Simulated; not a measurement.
# CdH₂OS: a spread of methods and bases

How do the results and run time of CdH₂OS respond when the settings are drawn wide?

Computed with an electronic-structure code, Gaussian basis. Level: the settings change from run to run.

## (1) The relaxed structure

The geometry comes from an earlier relaxation with PBE0-D4 in a triple-zeta def2 set; it is a stationary point. Cd takes a core potential in def2 sets; no spin-orbit term is included.

SMILES `[OH][Cd][SH]`, 5 atoms, charge 0, spin multiplicity 1.

Atoms are counted from 1 here; the program's logs count them from 0.

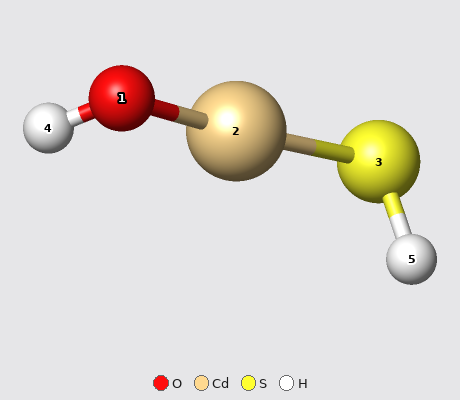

The structure; oxygen red, cadmium orange, sulfur yellow, hydrogen white; atoms are numbered from 1 in the order of the file.

## (2) CCSD(T)/def2-SVP

Options: relativity set to none, correlated electrons set to all.

in.yaml reads:

```yaml
crystal:
  periodic: [false, false, false]
  atoms:
    - {symbol: O, position_ang: [-0.572860, -1.675390, 1.072479]}
    - {symbol: Cd, position_ang: [-0.225291, 0.044655, 0.181913]}
    - {symbol: S, position_ang: [0.190926, 2.131802, -0.737219]}
    - {symbol: H, position_ang: [-0.875575, -2.357511, 0.468933]}
    - {symbol: H, position_ang: [1.482800, 1.856443, -0.986106]}
basis:
  gaussian: {orbitals: def2-SVP}
hamiltonian: {xc: {name: HF}, pseudopotentials: {relativity: none}}
correlation: {method: ccsd_t, electrons: all}
```

Started as:

```
$ dft run in.yaml --threads 4 --pin off --events-out ev --progress --plain --max-ram 10444MiB
```

What it wrote:

```text
Functional definition: HF
  name "HF"
  cite "Fock, Z. Phys. 61, 126 (1930) doi:10.1007/BF01340294"
  parent pbe
  exchange = exact_x
  correlation = 0
722 factors; integrals over basis functions are off by at most 9.7e-4 eV
mean field evaluation 1: about -17417.6982 eV, gradient 4.0e1 eV
mean field evaluation 2: about -17417.9230 eV, gradient 4.0e1 eV
mean field evaluation 4: about -17421.3339 eV, gradient 2.6e0 eV
mean field evaluation 8: about -17421.3748 eV, gradient 2.3e-1 eV
mean field evaluation 16: about -17419.3935 eV, gradient 3.0e1 eV
mean field -17421.37527389 eV, -640.2237326832 hartree, gradient 8.2e-6 eV, S^2 0.000000; 0 other end points of the search recorded, 0 dependent functions left out
reference -17421.37527389 eV, -640.2237326832 hartree; 23, 23 occupied and 50, 50 virtual orbitals, 722 factors
second order -19.29931832 eV of doubles, -0.00000000 eV of singles
cycle   1  -18.85267285 eV  change    4.5e-1 eV  update   1.2e-1
cycle   2  -19.26818911 eV  change   -4.2e-1 eV  update   3.8e-2
cycle   3  -19.39561789 eV  change   -1.3e-1 eV  update   2.6e-2
cycle   4  -19.39091242 eV  change    4.7e-3 eV  update   8.5e-3
cycle   5  -19.37963406 eV  change    1.1e-2 eV  update   3.4e-3
cycle   6  -19.38145361 eV  change   -1.8e-3 eV  update   1.1e-3
cycle   7  -19.38146347 eV  change   -9.9e-6 eV  update   3.7e-4
cycle   8  -19.38118425 eV  change    2.8e-4 eV  update   1.3e-4
cycle   9  -19.38123022 eV  change   -4.6e-5 eV  update   6.4e-5
cycle  10  -19.38129141 eV  change   -6.1e-5 eV  update   2.6e-5
cycle  11  -19.38126288 eV  change    2.9e-5 eV  update   1.1e-5
perturbative correction -0.48279349 eV, -0.0177423336 hartree
Total energy: -17441.23933026 eV, -640.9537232903 hartree
```

It took 1.8 s on 4 threads of Intel Xeon 6975P-C, shared host.

T1 0.014.

## (3) PBE/def2-mTZVP

Set apart from the defaults: D3(BJ) dispersion.

Edit in.yaml of step 2 so:

```diff
@@ -9,4 +9,3 @@
 basis:
-  gaussian: {orbitals: def2-SVP}
-hamiltonian: {xc: {name: HF}, pseudopotentials: {relativity: none}}
-correlation: {method: ccsd_t, electrons: all}
+  gaussian: {orbitals: def2-mTZVP}
+hamiltonian: {xc: {name: PBE}, dispersion: d3bj}
```

The command is unchanged.

What it wrote:

```text
Functional definition: PBE
  name "PBE"
  cite "Perdew, Burke & Ernzerhof, Phys. Rev. Lett. 77, 3865 (1996) doi:10.1103/PhysRevLett.77.3865"
  parent pbe
  parameter kappa = 0.804
  parameter beta = 0.06672455060314922
  exchange = pbe_x(kappa = kappa, mu = beta*pi^2/3)
  correlation = pbe_c(beta = beta)
835 factors; their error is unknown
mean field evaluation 1: about -17464.5009 eV, gradient 7.6e1 eV
mean field evaluation 2: about -17325.4372 eV, gradient 2.0e2 eV
mean field evaluation 4: about -17472.9709 eV, gradient 2.9e1 eV
mean field evaluation 8: about -17475.2365 eV, gradient 2.3e-1 eV
mean field evaluation 16: about -17475.2200 eV, gradient 7.5e-5 eV
mean field -17475.21996706 eV, -642.2024886600 hartree, gradient 7.5e-5 eV, S^2 0.000000; 0 other end points of the search recorded, 0 dependent functions left out
reference -17475.22000557 eV, -642.2024900752 hartree; 23, 23 occupied and 62, 62 virtual orbitals, 835 factors
Total energy: -17475.30717653 eV, -642.2056935488 hartree
```

It took 0.3 s on 4 threads of Intel Xeon 6975P-C, shared host.

## (4) wB97/def2-SVPD

This run has atoms shaken by 0.08 Å, finite nuclei, relativity set to none, high accuracy.

in.yaml reads:

```yaml
crystal:
  periodic: [false, false, false]
  atoms:
    - {symbol: O, position_ang: [-0.592870, -1.757814, 1.143540]}
    - {symbol: Cd, position_ang: [-0.187507, 0.106856, 0.180980]}
    - {symbol: S, position_ang: [0.214548, 2.106951, -0.726167]}
    - {symbol: H, position_ang: [-0.904082, -2.329151, 0.560285]}
    - {symbol: H, position_ang: [1.425234, 1.876805, -0.908001]}
basis:
  gaussian: {orbitals: def2-SVPD, nuclear_model: gaussian}
hamiltonian: {xc: {name: wB97}, pseudopotentials: {relativity: none}}
accuracy: high
output: {forces: true}
```

Same command.

What it wrote:

```text
Functional definition: wB97
  name "wB97"
  cite "Chai & Head-Gordon, J. Chem. Phys. 128, 084106 (2008) doi:10.1063/1.2834918"
  cite "Becke, J. Chem. Phys. 107, 8554 (1997) doi:10.1063/1.475007"
  parameter omega = 0.4/bohr
  parameter cx1 = 1.13116
  parameter cx2 = -2.74915
  parameter cx3 = 12.0900
  parameter cx4 = -5.71642
  parameter css1 = -2.55352
  parameter css2 = 11.8926
  parameter css3 = -26.9452
  parameter css4 = 17.0927
  parameter cos1 = 3.99051
  parameter cos2 = -17.0066
  parameter cos3 = 1.07292
  parameter cos4 = 8.88211
  # The coefficients of nought are those of the uniform gas.
  exchange = spin_sum(e_x_unif_sr(omega)*poly(b97_u_x, 1, cx1, cx2, cx3, cx4)) + exact_x_lr(omega)
  correlation = spin_sum(e_c_pw_same_spin*poly(b97_u_same, 1, css1, css2, css3, css4))
      + integral(e_c_pw_opposite_spin*poly(b97_u_opposite, 1, cos1, cos2, cos3, cos4))
1908 factors; integrals over basis functions are off by at most 3.7e-9 eV
611 factors; integrals over basis functions are off by at most 1.8e-9 eV
mean field evaluation 1: about -17468.6005 eV, gradient 5.6e1 eV
mean field evaluation 2: about -17460.9829 eV, gradient 8.6e1 eV
mean field evaluation 4: about -17474.8467 eV, gradient 2.4e0 eV
mean field evaluation 8: about -17474.8709 eV, gradient 1.7e-1 eV
mean field evaluation 16: about -17474.8710 eV, gradient 7.6e-5 eV
mean field -17474.87104275 eV, -642.1896659280 hartree, gradient 3.3e-8 eV, S^2 0.000000; 0 other end points of the search recorded, 0 dependent functions left out
the calculation of the forces begins
reference -17474.87104171 eV, -642.1896658899 hartree; 23, 23 occupied and 77, 77 virtual orbitals, 1908 factors
Total energy: -17474.87104171 eV, -642.1896658899 hartree
Atom 0 at    -0.592870    -1.757814     1.143540 Å, force     2.751157     6.230755     3.293676 eV/Å
Atom 1 at    -0.187507     0.106856     0.180980 Å, force    -0.719139    -3.053484     1.597089 eV/Å
Atom 2 at     0.214548     2.106951    -0.726167 Å, force    -3.212011     1.792095    -0.007165 eV/Å
Atom 3 at    -0.904082    -2.329151     0.560285 Å, force    -2.355117    -4.404390    -4.307248 eV/Å
Atom 4 at     1.425234     1.876805    -0.908001 Å, force     3.535110    -0.564975    -0.576352 eV/Å
Dipole moment:     0.124291     0.077220    -0.347694 e Å
```

It took 5 s on 4 threads of Intel Xeon 6975P-C, shared host; peak memory 0.53 GiB.

Largest force 7.566 eV/Å, dipole 1.81 D.

## (5) RPA/def2-TZVP

Options: finite nuclei, correlated electrons set to outside_noble_gas, the search for lower states set to full.

in.yaml reads:

```yaml
crystal:
  periodic: [false, false, false]
  atoms:
    - {symbol: O, position_ang: [-0.572860, -1.675390, 1.072479]}
    - {symbol: Cd, position_ang: [-0.225291, 0.044655, 0.181913]}
    - {symbol: S, position_ang: [0.190926, 2.131802, -0.737219]}
    - {symbol: H, position_ang: [-0.875575, -2.357511, 0.468933]}
    - {symbol: H, position_ang: [1.482800, 1.856443, -0.986106]}
basis:
  gaussian: {orbitals: def2-TZVP, nuclear_model: gaussian}
hamiltonian: {xc: {name: HF}}
correlation: {method: rpa, electrons: outside_noble_gas}
scf: {lower_state_search: full}
```

Launched as before.

What it wrote:

```text
Functional definition: HF
  name "HF"
  cite "Fock, Z. Phys. 61, 126 (1930) doi:10.1007/BF01340294"
  parent pbe
  exchange = exact_x
  correlation = 0
895 factors; integrals over basis functions are off by at most 1.2e-3 eV
mean field evaluation 1: about -17424.7919 eV, gradient 4.3e1 eV
mean field evaluation 2: about -17425.0833 eV, gradient 4.4e1 eV
mean field evaluation 4: about -17428.7560 eV, gradient 2.9e0 eV
mean field evaluation 8: about -17428.8071 eV, gradient 3.0e-1 eV
mean field evaluation 16: about -17428.8079 eV, gradient 2.5e-6 eV
mean field evaluation 32: about -17428.8079 eV, gradient 2.9e-6 eV
mean field -17428.80788081 eV, -640.4968759493 hartree, gradient 2.5e-6 eV, S^2 0.000000; 2 other end points of the search recorded, 0 dependent functions left out
10 core orbitals not correlated: weight in the atoms' cores, before any rotation towards them, 1.000 or more for the frozen orbitals, at most 0.000 for the correlated occupied ones
reference -17428.80788081 eV, -640.4968759493 hartree; 13, 13 occupied and 97, 97 virtual orbitals, 895 factors
Total energy: -17451.00451251 eV, -641.3125871191 hartree
```

It took 0.75 s on 4 threads of Intel Xeon 6975P-C, shared host.

## (6) wPBEh/STO-3G

Options: atoms shaken by 0.15 Å.

in.yaml reads:

```yaml
crystal:
  periodic: [false, false, false]
  atoms:
    - {symbol: O, position_ang: [-0.480516, -1.770202, 1.117174]}
    - {symbol: Cd, position_ang: [-0.120610, 0.341799, 0.102839]}
    - {symbol: S, position_ang: [0.048439, 2.227521, -0.821622]}
    - {symbol: H, position_ang: [-0.805213, -2.405419, 0.363104]}
    - {symbol: H, position_ang: [1.887097, 1.805457, -1.356583]}
basis:
  gaussian: {orbitals: STO-3G}
hamiltonian: {xc: {name: wPBEh}}
```

Same command.

What it wrote:

```text
Functional definition: wPBEh
  name "wPBEh"
  cite "Heyd, Scuseria & Ernzerhof, J. Chem. Phys. 118, 8207 (2003) doi:10.1063/1.1564060"
  cite "Krukau, Vydrov, Izmaylov & Scuseria, J. Chem. Phys. 125, 224106 (2006) doi:10.1063/1.2404663"
  cite "Heyd & Scuseria, J. Chem. Phys. 120, 7274 (2004) doi:10.1063/1.1668634"
  cite "Ernzerhof & Perdew, J. Chem. Phys. 109, 3313 (1998) doi:10.1063/1.476928"
  cite "Perdew, Burke & Ernzerhof, Phys. Rev. Lett. 77, 3865 (1996) doi:10.1103/PhysRevLett.77.3865"
  parent pbe
  parameter a = 0.25
  parameter omega = 0.11/bohr
  exchange = wpbe_x - a*pbe_x_sr(omega) + a*exact_x_sr(omega)
  correlation = pbe_c
551 factors; integrals over basis functions are off by at most 5.3e-4 eV
55 factors; integrals over basis functions are off by at most 2.1e-7 eV
mean field evaluation 1: about -160049.7667 eV, gradient 5.0e1 eV
mean field evaluation 2: about -159951.6334 eV, gradient 1.4e2 eV
mean field evaluation 4: about -160059.0029 eV, gradient 8.4e0 eV
mean field evaluation 8: about -160059.3729 eV, gradient 4.0e-1 eV
mean field evaluation 16: about -160059.3412 eV, gradient 5.3e-5 eV
mean field -160059.34117415 eV, -5882.0722960321 hartree, gradient 5.3e-5 eV, S^2 0.000000; 0 other end points of the search recorded, 0 dependent functions left out
reference -160059.34119331 eV, -5882.0722967361 hartree; 37, 37 occupied and 6, 6 virtual orbitals, 551 factors
Total energy: -160059.34119331 eV, -5882.0722967361 hartree
```

It took 0.35 s on 4 threads of Intel Xeon 6975P-C, shared host.

## (7) B3LYP5/def2-TZVP

Options: charge -1, multiplicity 2, atoms shaken by 0.15 Å.

in.yaml reads:

```yaml
crystal:
  periodic: [false, false, false]
  atoms:
    - {symbol: O, position_ang: [-0.460015, -1.722103, 1.109419]}
    - {symbol: Cd, position_ang: [-0.455350, 0.050136, 0.223290]}
    - {symbol: S, position_ang: [0.296935, 2.354785, -0.858256]}
    - {symbol: H, position_ang: [-1.190415, -2.350147, 0.439916]}
    - {symbol: H, position_ang: [1.519227, 1.868666, -0.993910]}
basis:
  gaussian: {orbitals: def2-TZVP}
total_charge: -1
magnetization: {spin_polarized: true, initial_magnetization: 1}
hamiltonian: {xc: {name: B3LYP5}}
output: {forces: true}
```

The command is unchanged.

What it wrote:

```text
Functional definition: B3LYP5
  name "B3LYP5"
  cite "Stephens, Devlin, Chabalowski & Frisch, J. Phys. Chem. 98, 11623 (1994) doi:10.1021/j100096a001"
  cite "Becke, Phys. Rev. A 38, 3098 (1988) doi:10.1103/PhysRevA.38.3098"
  cite "Lee, Yang & Parr, Phys. Rev. B 37, 785 (1988) doi:10.1103/PhysRevB.37.785"
  cite "Vosko, Wilk & Nusair, Can. J. Phys. 58, 1200 (1980) doi:10.1139/p80-159"
  parameter a0 = 0.2
  parameter ax = 0.72
  parameter ac = 0.81
  exchange = (1 - a0 - ax)*slater_x + ax*b88_x + a0*exact_x
  correlation = (1 - ac)*vwn5_c + ac*lyp_c
908 factors; their error is unknown
mean field evaluation 1: about -17478.1208 eV, gradient 1.6e1 eV
mean field evaluation 2: about -17475.2012 eV, gradient 3.3e1 eV
mean field evaluation 4: about -17479.1857 eV, gradient 1.3e0 eV
mean field evaluation 8: about -17479.1933 eV, gradient 5.3e-2 eV
mean field evaluation 16: about -17479.2760 eV, gradient 2.8e-4 eV
mean field -17479.27596271 eV, -642.3515437508 hartree, gradient 5.3e-5 eV, S^2 0.753290; 0 other end points of the search recorded, 0 dependent functions left out
the calculation of the forces begins
reference -17479.27619955 eV, -642.3515524544 hartree; 24, 23 occupied and 96, 97 virtual orbitals, 908 factors
Total energy: -17479.27619955 eV, -642.3515524544 hartree
Atom 0 at    -0.460015    -1.722103     1.109419 Å, force    -2.838264    -4.647738    -1.713388 eV/Å
Atom 1 at    -0.455350     0.050136     0.223290 Å, force    -0.388097     2.001717    -1.052591 eV/Å
Atom 2 at     0.296935     2.354785    -0.858256 Å, force    -0.418830     0.237102     0.094303 eV/Å
Atom 3 at    -1.190415    -2.350147     0.439916 Å, force     3.013588     2.574765     2.779856 eV/Å
Atom 4 at     1.519227     1.868666    -0.993910 Å, force     0.631603    -0.165846    -0.108181 eV/Å
Dipole moment:    -0.004419    -0.220461    -0.044809 e Å
```

Run time: 0.95 s. Hardware: 4 threads of Intel Xeon 6975P-C, shared host.

Largest force 5.709 eV/Å, ⟨S²⟩ 0.753.

## (8) wB97/def2-TZVP

This run has relativity set to scalar.

in.yaml reads:

```yaml
crystal:
  periodic: [false, false, false]
  atoms:
    - {symbol: O, position_ang: [-0.572860, -1.675390, 1.072479]}
    - {symbol: Cd, position_ang: [-0.225291, 0.044655, 0.181913]}
    - {symbol: S, position_ang: [0.190926, 2.131802, -0.737219]}
    - {symbol: H, position_ang: [-0.875575, -2.357511, 0.468933]}
    - {symbol: H, position_ang: [1.482800, 1.856443, -0.986106]}
basis:
  gaussian: {orbitals: def2-TZVP}
hamiltonian: {xc: {name: wB97}, pseudopotentials: {relativity: scalar}}
output: {forces: true}
```

The command is unchanged.

What it wrote:

```text
Functional definition: wB97
  name "wB97"
  cite "Chai & Head-Gordon, J. Chem. Phys. 128, 084106 (2008) doi:10.1063/1.2834918"
  cite "Becke, J. Chem. Phys. 107, 8554 (1997) doi:10.1063/1.475007"
  parameter omega = 0.4/bohr
  parameter cx1 = 1.13116
  parameter cx2 = -2.74915
  parameter cx3 = 12.0900
  parameter cx4 = -5.71642
  parameter css1 = -2.55352
  parameter css2 = 11.8926
  parameter css3 = -26.9452
  parameter css4 = 17.0927
  parameter cos1 = 3.99051
  parameter cos2 = -17.0066
  parameter cos3 = 1.07292
  parameter cos4 = 8.88211
  # The coefficients of nought are those of the uniform gas.
  exchange = spin_sum(e_x_unif_sr(omega)*poly(b97_u_x, 1, cx1, cx2, cx3, cx4)) + exact_x_lr(omega)
  correlation = spin_sum(e_c_pw_same_spin*poly(b97_u_same, 1, css1, css2, css3, css4))
      + integral(e_c_pw_opposite_spin*poly(b97_u_opposite, 1, cos1, cos2, cos3, cos4))
869 factors; their error is unknown
235 factors; integrals over basis functions are off by at most 5.4e-5 eV
mean field evaluation 1: about -17504.4750 eV, gradient 5.6e1 eV
mean field evaluation 2: about -17499.1451 eV, gradient 8.1e1 eV
mean field evaluation 4: about -17510.1193 eV, gradient 2.5e0 eV
mean field evaluation 8: about -17510.1433 eV, gradient 6.1e-2 eV
mean field evaluation 16: about -17510.1355 eV, gradient 5.6e-5 eV
mean field -17510.13550131 eV, -643.4856108771 hartree, gradient 1.2e-5 eV, S^2 0.000000; 0 other end points of the search recorded, 0 dependent functions left out
the calculation of the forces begins
reference -17510.13549118 eV, -643.4856105049 hartree; 23, 23 occupied and 97, 97 virtual orbitals, 869 factors
Total energy: -17510.13549118 eV, -643.4856105049 hartree
Relativity: scalar
Atom 0 at    -0.572860    -1.675390     1.072479 Å, force     0.006545     0.054612    -0.098320 eV/Å
Atom 1 at    -0.225291     0.044655     0.181913 Å, force     0.023493     0.206805    -0.024555 eV/Å
Atom 2 at     0.190926     2.131802    -0.737219 Å, force     0.189270    -0.276515     0.044039 eV/Å
Atom 3 at    -0.875575    -2.357511     0.468933 Å, force    -0.007615    -0.053769     0.046736 eV/Å
Atom 4 at     1.482800     1.856443    -0.986106 Å, force    -0.211693     0.068867     0.032100 eV/Å
Dipole moment:     0.072519    -0.172878    -0.289189 e Å
```

Wall time 1.2 s (4 threads of Intel Xeon 6975P-C, shared host).

Largest force 0.338 eV/Å, dipole 1.66 D.

## (9) PBE-QIDH/def2-TZVP

Options: charge +1, multiplicity 2, the search for lower states set to full.

Edit in.yaml of step 8 so:

```diff
@@ -10,3 +10,5 @@
   gaussian: {orbitals: def2-TZVP}
-hamiltonian: {xc: {name: wB97}, pseudopotentials: {relativity: scalar}}
-output: {forces: true}
+total_charge: 1
+magnetization: {spin_polarized: true, initial_magnetization: 1}
+hamiltonian: {xc: {name: PBE-QIDH}}
+scf: {lower_state_search: full}
```

The command is unchanged.

What it wrote:

```text
Functional definition: PBE-QIDH
  name "PBE-QIDH"
  cite "Brémond, Sancho-García, Pérez-Jiménez & Adamo, J. Chem. Phys. 141, 031101 (2014) doi:10.1063/1.4890314"
  cite "Perdew, Burke & Ernzerhof, Phys. Rev. Lett. 77, 3865 (1996) doi:10.1103/PhysRevLett.77.3865"
  parameter a = 3^(-1/3)
  parameter c = 1/3
  exchange = (1 - a)*pbe_x + a*exact_x
  correlation = (1 - c)*pbe_c + c*(mp2_os + mp2_ss)
895 factors; integrals over basis functions are off by at most 1.2e-3 eV
mean field evaluation 1: about -17440.3898 eV, gradient 5.6e1 eV
mean field evaluation 2: about -17440.6216 eV, gradient 5.6e1 eV
mean field evaluation 4: about -17450.2477 eV, gradient 1.6e1 eV
mean field evaluation 8: about -17451.6084 eV, gradient 1.4e0 eV
mean field evaluation 16: about -17451.6187 eV, gradient 7.0e-3 eV
mean field evaluation 32: about -17451.6187 eV, gradient 1.0e-5 eV
mean field evaluation 64: about -17426.7366 eV, gradient 6.7e1 eV
mean field evaluation 96: about -17451.1599 eV, gradient 5.1e-3 eV
mean field evaluation 128: about -17451.6187 eV, gradient 1.3e-2 eV
mean field evaluation 160: about -17449.2106 eV, gradient 4.1e0 eV
mean field evaluation 192: about -17451.1599 eV, gradient 6.0e-4 eV
mean field evaluation 224: about -17451.6187 eV, gradient 3.4e-3 eV
mean field -17451.61867014 eV, -641.3351569955 hartree, gradient 2.3e-6 eV, S^2 0.759832; 9 other end points of the search recorded, 0 dependent functions left out
6 core orbitals not correlated: weight in the atoms' cores, before any rotation towards them, 1.000 or more for the frozen orbitals, at most 0.000 for the correlated occupied ones
reference -17451.61868232 eV, -641.3351574431 hartree; 17, 16 occupied and 97, 98 virtual orbitals, 895 factors
second order -26.75522271 eV of doubles, -0.00000000 eV of singles
Total energy: -17460.53708989 eV, -641.6629028762 hartree
```

Wall time 7 s (4 threads of Intel Xeon 6975P-C, shared host); peak memory 0.4 GiB.

⟨S²⟩ 0.760.

## (10) All runs side by side

```tsv
level	charge	multiplicity	geometry	functions	energy (eV)	time
CCSD(T)/def2-SVP	0	1	relaxed	73	-17441.239	1.8 s
PBE/def2-mTZVP	0	1	relaxed	85	-17475.307	0.3 s
wB97/def2-SVPD	0	1	shaken	100	-17474.871	5 s
RPA/def2-TZVP	0	1	relaxed	120	-17451.005	0.75 s
wPBEh/STO-3G	0	1	shaken	43	-160059.341	0.35 s
B3LYP5/def2-TZVP	-1	2	shaken	120	-17479.276	0.95 s
wB97/def2-TZVP	0	1	relaxed	120	-17510.135	1.2 s
PBE-QIDH/def2-TZVP	1	2	relaxed	120	-17460.537	7 s
```

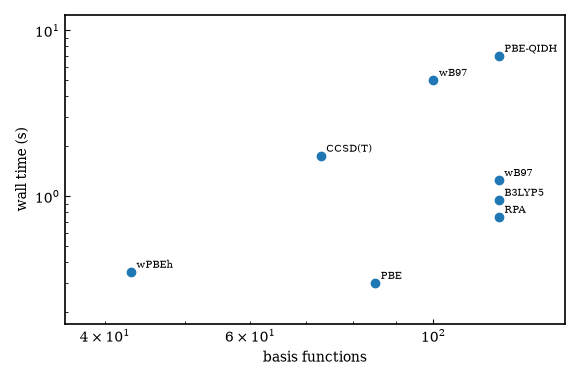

Wall time against the number of basis functions (shared host).

## (11) Outcome

| quantity | value |
| --- | --- |
| runs | 8 |
| quickest | PBE/def2-mTZVP, 0.3 s |
| slowest | PBE-QIDH/def2-TZVP, 7 s |
| spread of total energies, same state and geometry | 68.9 eV |

What this shows: PBE-QIDH/def2-TZVP took 23 times as long as PBE/def2-mTZVP. The jobs differ in tasks and options as well as level. The totals spread over 69 eV; they can't be compared across methods or bases. Some of these runs are scalar-relativistic and others not, which shifts the totals of all-electron atoms past neon by eV; core potentials, where a basis has them, take the core out of the total altogether. At the PBE0-D4/def2-TZVP geometry and in the same state, runs without warnings or point charges leave forces up to 0.34 eV/Å (wB97/def2-TZVP), against 7.6 eV/Å where the atoms were moved.
